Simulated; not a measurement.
**Molecular dynamics of BSiNH6 (part 1 of 2)**

BSiNH6, SMILES B[SiH2]N, computed with RKS r2SCAN/6-31G*.

The geometry comes from this level: PBE0-D4/def2-TZVP. Figures and captions count atoms from 1; the log counts them from 0 in places.

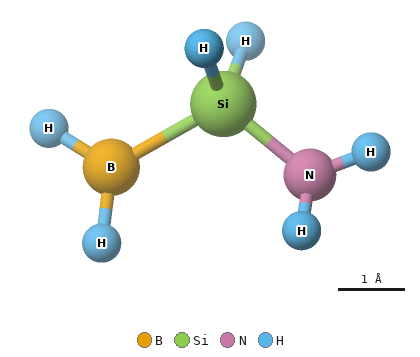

Figure 1. The structure as given in the input (ball-and-stick view, seen at a tilt).

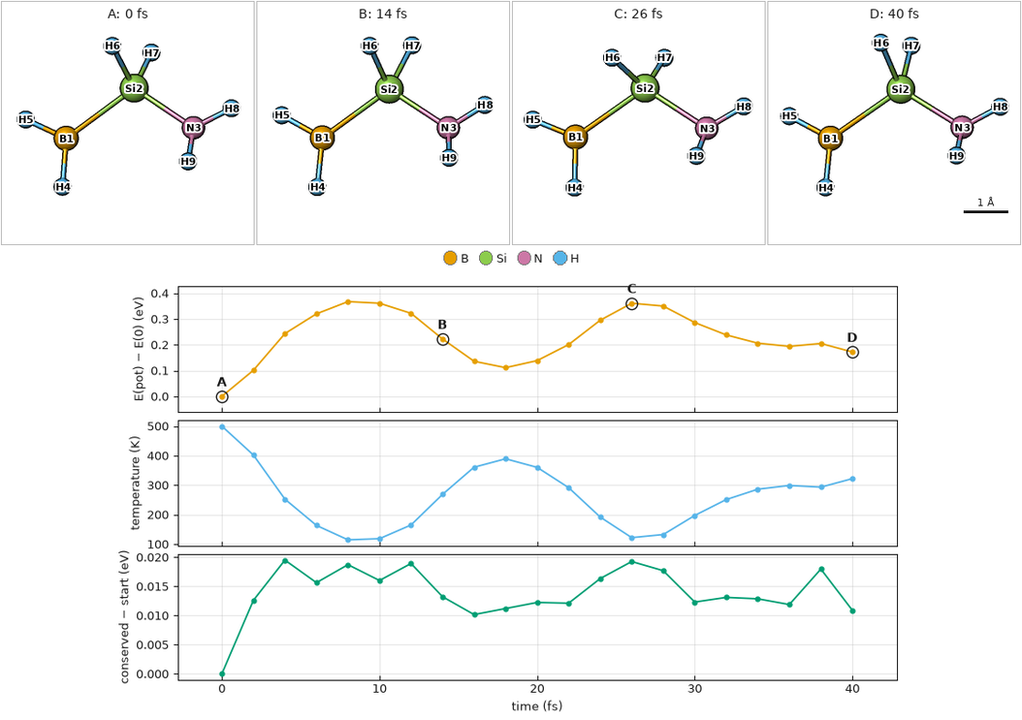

Figure 2. Frames of the molecular dynamics (ball-and-stick, seen at a tilt) above the curves, on which the letters mark them. The trajectory kept here has 21 frames over 40 fs. The temperature starts at 500 K, ranges from 115 to 500 K and averages 250 K over the second half. The potential energy ends 0.172 eV above its first value. The conserved quantity stays within 0.02 eV. After an unweighted best fit of the last frame on the first, the root-mean-square displacement is 0.11 Å, and H9 has moved furthest (0.18 Å).

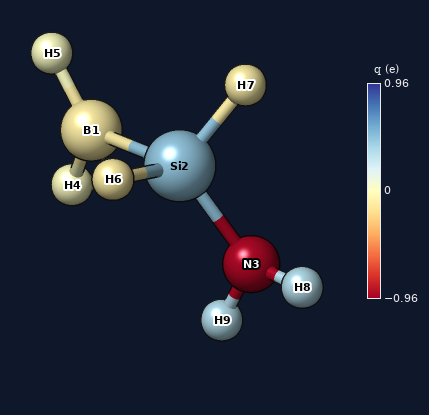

Figure 3. Mulliken charges, as the colour of each atom (ball-and-stick view, seen at a tilt; atoms are numbered from 1 in the order of the input). By element: B −0.09, Si +0.46, N −0.92 and H −0.10 to +0.35 e.

The input that produced these results follows, with the program's output.

**Input**
```yaml
crystal:
  periodic: [false, false, false]
  atoms:
    - {symbol: B, position_ang: [-1.027291, 0.735327, -1.034808]}
    - {symbol: Si, position_ang: [0.596442, 0.206103, 0.010026]}
    - {symbol: N, position_ang: [0.333141, -1.238843, 0.913609]}
    - {symbol: H, position_ang: [-2.123299, 0.323577, -0.783871]}
    - {symbol: H, position_ang: [-0.938577, 1.540222, -1.916108]}
    - {symbol: H, position_ang: [0.923284, 1.429465, 0.825298]}
    - {symbol: H, position_ang: [1.788681, -0.017606, -0.855492]}
    - {symbol: H, position_ang: [1.084251, -1.654114, 1.441044]}
    - {symbol: H, position_ang: [-0.548231, -1.370432, 1.383201]}
basis:
  gaussian: {orbitals: "6-31G*"}
hamiltonian: {xc: {name: r2SCAN}}
md: {timestep: 2 fs, n_steps: 20, ensemble: nve, temperature: 500, initial_velocities: maxwell_boltzmann, seed: 904}
```

Command:
```bash
dft run in.yaml --threads 2 --pin off --events-out ev --progress --plain --max-ram 4352MiB
```

**Log**
```
Functional definition: r2SCAN
  name "r2SCAN"
  cite "Furness, Kaplan, Ning, Perdew & Sun, J. Phys. Chem. Lett. 11, 8208 (2020) doi:10.1021/acs.jpclett.0c02405"
  cite "Furness, Kaplan, Ning, Perdew & Sun, J. Phys. Chem. Lett. 11, 9248 (2020) doi:10.1021/acs.jpclett.0c03077"
  parent r2scan
  parameter k0 = 0.174
  parameter k1 = 0.065
  parameter a1 = 4.9479
  exchange = r2scan_x(k0 = k0, k1 = k1, a1 = a1)
  correlation = r2scan_c
799 factors; their error is unknown
mean field evaluation 1: about -10132.0802 eV, gradient 5.5e1 eV
mean field evaluation 2: about -10085.9234 eV, gradient 1.1e2 eV
mean field evaluation 4: about -10137.9203 eV, gradient 9.5e0 eV
mean field evaluation 8: about -10138.0861 eV, gradient 2.1e-1 eV
mean field -10138.08623716 eV, -372.5677973740 hartree, gradient 4.4e-5 eV, S^2 0.000000; 0 other end points of the search recorded, 0 dependent functions left out
the calculation of the forces begins
reference -10138.08624580 eV, -372.5677976915 hartree; 16, 16 occupied and 45, 45 virtual orbitals, 799 factors
md step     0: t =     0.00 fs  T =   500.0 K  F+E_penalty+E_count = -10138.08623716 eV  E_kin = 0.452410 eV  conserved = -10137.63382717 eV  (25 SCF iters)
these checks for a lower state are left out or cut short: starts, cluster_reference, orbital_swaps, neighbouring_geometries, increment
799 factors; their error is unknown
mean field evaluation 16: about -10138.0113 eV, gradient 3.1e0 eV
mean field -10137.98502085 eV, -372.5640777432 hartree, gradient 1.8e-5 eV, S^2 0.000000; 0 other end points of the search recorded, 0 dependent functions left out
[... from here on the field's lines of each further geometry are left out, up to the last ...]
md step     1: t =     2.00 fs  T =   402.1 K  F+E_penalty+E_count = -10137.98502085 eV  E_kin = 0.363799 eV  conserved = -10137.62122221 eV  (27 SCF iters)
md step     2: t =     4.00 fs  T =   252.5 K  F+E_penalty+E_count = -10137.84275217 eV  E_kin = 0.228434 eV  conserved = -10137.61431784 eV  (27 SCF iters)
md step     3: t =     6.00 fs  T =   163.6 K  F+E_penalty+E_count = -10137.76620609 eV  E_kin = 0.148018 eV  conserved = -10137.61818786 eV  (28 SCF iters)
md step     4: t =     8.00 fs  T =   114.6 K  F+E_penalty+E_count = -10137.71880546 eV  E_kin = 0.103701 eV  conserved = -10137.61510418 eV  (28 SCF iters)
md step     5: t =    10.00 fs  T =   118.5 K  F+E_penalty+E_count = -10137.72506542 eV  E_kin = 0.107247 eV  conserved = -10137.61781813 eV  (28 SCF iters)
md step     6: t =    12.00 fs  T =   165.0 K  F+E_penalty+E_count = -10137.76421329 eV  E_kin = 0.149313 eV  conserved = -10137.61490025 eV  (28 SCF iters)
md step     7: t =    14.00 fs  T =   268.7 K  F+E_penalty+E_count = -10137.86370635 eV  E_kin = 0.243104 eV  conserved = -10137.62060217 eV  (28 SCF iters)
md step     8: t =    16.00 fs  T =   360.8 K  F+E_penalty+E_count = -10137.95013357 eV  E_kin = 0.326472 eV  conserved = -10137.62366115 eV  (27 SCF iters)
md step     9: t =    18.00 fs  T =   389.3 K  F+E_penalty+E_count = -10137.97487133 eV  E_kin = 0.352247 eV  conserved = -10137.62262413 eV  (28 SCF iters)
md step    10: t =    20.00 fs  T =   360.3 K  F+E_penalty+E_count = -10137.94758476 eV  E_kin = 0.326000 eV  conserved = -10137.62158460 eV  (27 SCF iters)
md step    11: t =    22.00 fs  T =   291.5 K  F+E_penalty+E_count = -10137.88543830 eV  E_kin = 0.263728 eV  conserved = -10137.62171063 eV  (28 SCF iters)
md step    12: t =    24.00 fs  T =   192.0 K  F+E_penalty+E_count = -10137.79117650 eV  E_kin = 0.173690 eV  conserved = -10137.61748697 eV  (27 SCF iters)
md step    13: t =    26.00 fs  T =   122.1 K  F+E_penalty+E_count = -10137.72503069 eV  E_kin = 0.110464 eV  conserved = -10137.61456659 eV  (28 SCF iters)
md step    14: t =    28.00 fs  T =   132.5 K  F+E_penalty+E_count = -10137.73606079 eV  E_kin = 0.119927 eV  conserved = -10137.61613376 eV  (29 SCF iters)
md step    15: t =    30.00 fs  T =   197.3 K  F+E_penalty+E_count = -10137.80001518 eV  E_kin = 0.178499 eV  conserved = -10137.62151575 eV  (28 SCF iters)
md step    16: t =    32.00 fs  T =   251.2 K  F+E_penalty+E_count = -10137.84799977 eV  E_kin = 0.227282 eV  conserved = -10137.62071748 eV  (27 SCF iters)
md step    17: t =    34.00 fs  T =   286.2 K  F+E_penalty+E_count = -10137.87996283 eV  E_kin = 0.259003 eV  conserved = -10137.62095951 eV  (27 SCF iters)
md step    18: t =    36.00 fs  T =   298.9 K  F+E_penalty+E_count = -10137.89235278 eV  E_kin = 0.270410 eV  conserved = -10137.62194310 eV  (26 SCF iters)
md step    19: t =    38.00 fs  T =   293.2 K  F+E_penalty+E_count = -10137.88116639 eV  E_kin = 0.265307 eV  conserved = -10137.61585982 eV  (28 SCF iters)
the calculation of the forces begins
reference -10137.91430781 eV, -372.5614790871 hartree; 16, 16 occupied and 45, 45 virtual orbitals, 799 factors
799 factors; their error is unknown
mean field -10137.91429916 eV, -372.5614787689 hartree, gradient 1.6e-5 eV, S^2 0.000000; 1 other end points of the search recorded, 0 dependent functions left out
the calculation of the forces begins
reference -10137.91430781 eV, -372.5614790871 hartree; 16, 16 occupied and 45, 45 virtual orbitals, 799 factors
md step    20: t =    40.00 fs  T =   322.0 K  F+E_penalty+E_count = -10137.91429916 eV  E_kin = 0.291367 eV  conserved = -10137.62293199 eV  (27 SCF iters)
Total energy: -10137.91430781 eV, -372.5614790871 hartree
Atom 0 at    -1.038034     0.769934    -1.088398 Å, force    -0.027755    -0.269106     0.925690 eV/Å
Atom 1 at     0.575993     0.190963     0.009412 Å, force     1.169417     0.935069    -0.363909 eV/Å
Atom 2 at     0.361947    -1.266538     0.947100 Å, force    -0.279110     0.002976     0.022146 eV/Å
Atom 3 at    -2.156683     0.367854    -0.869222 Å, force     0.205354    -0.027652    -0.164599 eV/Å
Atom 4 at    -0.922442     1.664639    -1.855366 Å, force     0.095379     0.175700    -0.334164 eV/Å
Atom 5 at     1.011580     1.430630     0.842445 Å, force    -0.500598    -0.409584    -0.265751 eV/Å
Atom 6 at     1.855953     0.187230    -0.906379 Å, force    -0.971962    -0.526838     0.596856 eV/Å
Atom 7 at     1.139758    -1.679369     1.450232 Å, force     0.117804     0.111466    -0.112756 eV/Å
Atom 8 at    -0.457371    -1.284331     1.558785 Å, force     0.191472     0.007968    -0.303513 eV/Å
Dipole moment:    -0.093380    -0.129238     0.251965 e Å
```

**Trajectory as extended XYZ (Å, eV, eV/Å), 21 frames, from step=0 to step=20**
```
9
Properties=species:S:1:pos:R:3:forces:R:3 step=0 time_fs=0.0 energy=-10138.08624 temperature=500.0
B    -1.0273    0.7353   -1.0348    0.0482  -0.0125  -0.0011
Si    0.5964    0.2061    0.0100    0.0019   0.1616  -0.0645
N     0.3331   -1.2388    0.9136   -0.0278  -0.1968  -0.1132
H    -2.1233    0.3236   -0.7839   -0.0765  -0.0095   0.0060
H    -0.9386    1.5402   -1.9161   -0.0191   0.0481  -0.0567
H     0.9233    1.4295    0.8253    0.0420   0.1192   0.0052
H     1.7887   -0.0176   -0.8555    0.0563   0.0178  -0.0381
H     1.0843   -1.6541    1.4410    0.1782  -0.1053   0.1381
H    -0.5482   -1.3704    1.3832   -0.2031  -0.0227   0.1243
9
Properties=species:S:1:pos:R:3:forces:R:3 step=1 time_fs=2.0 energy=-10137.98502 temperature=402.1
B    -1.0243    0.7299   -1.0339   -0.2260  -0.1727   0.4195
Si    0.5906    0.2013    0.0045   -0.1916   0.9142   0.9240
N     0.3300   -1.2345    0.9140    0.5119  -0.3354  -0.0279
H    -2.1347    0.3256   -0.7748    0.2170   0.0687  -0.1113
H    -0.9074    1.5524   -1.8694   -0.0787   0.3209  -0.4535
H     1.0091    1.4413    0.8463   -0.4263  -0.3345  -0.3281
H     1.8075    0.0334   -0.7549    0.7164  -0.2712  -0.7152
H     1.1449   -1.6116    1.4072   -0.7190  -0.0190   0.0403
H    -0.5594   -1.3579    1.3796    0.1964  -0.1710   0.2523
9
Properties=species:S:1:pos:R:3:forces:R:3 step=2 time_fs=4.0 energy=-10137.84275 temperature=252.5
B    -1.0222    0.7238   -1.0315   -0.2422   0.1325   0.3137
Si    0.5845    0.1978    0.0002    0.2156   1.2010   1.1882
N     0.3283   -1.2312    0.9142    0.4504  -0.2523  -0.1821
H    -2.1377    0.3302   -0.7701    0.2836   0.0618  -0.1665
H    -0.8792    1.5770   -1.8400   -0.1708   0.1894  -0.3977
H     1.0787    1.4403    0.8547   -0.7841  -0.4846  -0.4484
H     1.8537    0.0740   -0.6817    0.6421  -0.4135  -0.8496
H     1.1781   -1.5698    1.3749   -0.8783  -0.2068   0.2621
H    -0.5631   -1.3519    1.3857    0.4836  -0.2275   0.2804
9
Properties=species:S:1:pos:R:3:forces:R:3 step=3 time_fs=6.0 energy=-10137.76621 temperature=163.6
B    -1.0209    0.7183   -1.0280    0.0351   0.7645  -0.1478
Si    0.5788    0.1959   -0.0024    1.1825   1.1262   0.8731
N     0.3278   -1.2285    0.9140   -0.0332  -0.0122  -0.6236
H    -2.1299    0.3371   -0.7717    0.0718  -0.0387  -0.1409
H    -0.8576    1.6087   -1.8259   -0.2836  -0.2223  -0.0659
H     1.1182    1.4208    0.8460   -0.9558  -0.3631  -0.3751
H     1.9244    0.0987   -0.6410   -0.1751  -0.4547  -0.5765
H     1.1776   -1.5359    1.3527   -0.1534  -0.5758   0.7103
H    -0.5483   -1.3546    1.4025    0.3117  -0.2238   0.3464
9
Properties=species:S:1:pos:R:3:forces:R:3 step=4 time_fs=8.0 energy=-10137.71881 temperature=114.6
B    -1.0195    0.7154   -1.0251    0.3256   1.1883  -0.4893
Si    0.5746    0.1956   -0.0038    1.8878   0.7978   0.4393
N     0.3272   -1.2259    0.9120    0.0208  -0.1737  -0.5629
H    -2.1193    0.3426   -0.7787   -0.2107  -0.1549  -0.0802
H    -0.8469    1.6320   -1.8142   -0.3400  -0.4702   0.1267
H     1.1211    1.3874    0.8229   -0.9065   0.0067  -0.1302
H     1.9885    0.1061   -0.6224   -0.9129  -0.4566  -0.3334
H     1.1713   -1.5241    1.3576    0.1623  -0.6006   0.6968
H    -0.5215   -1.3658    1.4326   -0.0265  -0.1369   0.3332
9
Properties=species:S:1:pos:R:3:forces:R:3 step=5 time_fs=10.0 energy=-10137.72507 temperature=118.5
B    -1.0169    0.7168   -1.0238    0.2728   1.0818  -0.4711
Si    0.5730    0.1963   -0.0047    1.9897   0.2382   0.0206
N     0.3266   -1.2237    0.9085    0.5412  -0.8783   0.4232
H    -2.1168    0.3422   -0.7888   -0.2410  -0.1771  -0.0534
H    -0.8491    1.6372   -1.7978   -0.3006  -0.3414   0.0175
H     1.0893    1.3542    0.7948   -0.6480   0.5905   0.2607
H     2.0176    0.0959   -0.6165   -1.2083  -0.4126  -0.2312
H     1.1712   -1.5352    1.3893   -0.3759  -0.1805   0.0414
H    -0.4958   -1.3823    1.4754   -0.0299   0.0794  -0.0078
```

The run behind this (9 atoms in its input) took 35 s of wall time on 2 threads of Arm Neoverse V1. The host was shared, so the time is rough. The program was a development build.
